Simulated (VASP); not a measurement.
# AgCl: crystal structure

Chlorargyrite (AgCl) in the cubic space group Fm3̄m; a = 5.444 Å. The picture shows the structure after relaxing cell and atoms with PBEsol in VASP.

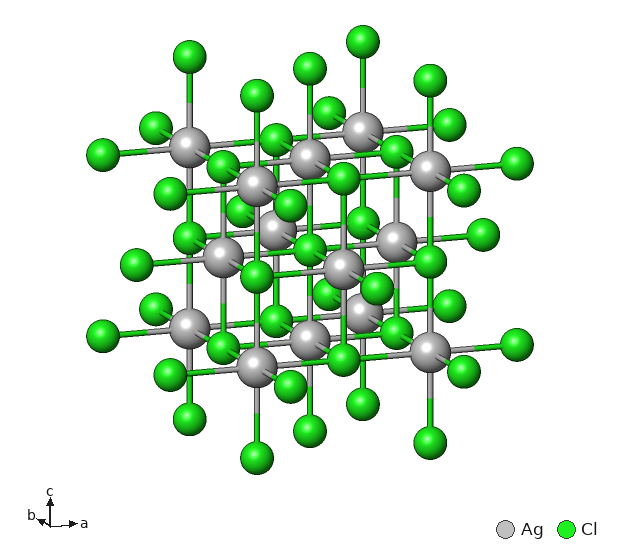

Atoms beyond the cell are drawn where they complete the neighbours of those inside.

## Read from the plot

1. How many Cl atoms surround each Ag, and how are they arranged?
2. And seen from Cl: to which atoms is it bound?
3. Which formula do these two numbers give?

## Answers

1. Six Cl, at the corners of a regular octahedron, 2.72 Å away.
2. To six Ag.
3. Each Ag has 6 bonds to Cl and each Cl has 6 to Ag, so there is 6/6 = 1 Cl for each Ag: AgCl.

The run (VASP, cell relaxation, PBEsol, AgCl, 2 atoms, k-mesh 8×8×8, cutoff 450 eV) took 30 s on 2 MPI ranks of AMD EPYC 7R43 (Zen 3), shared host.
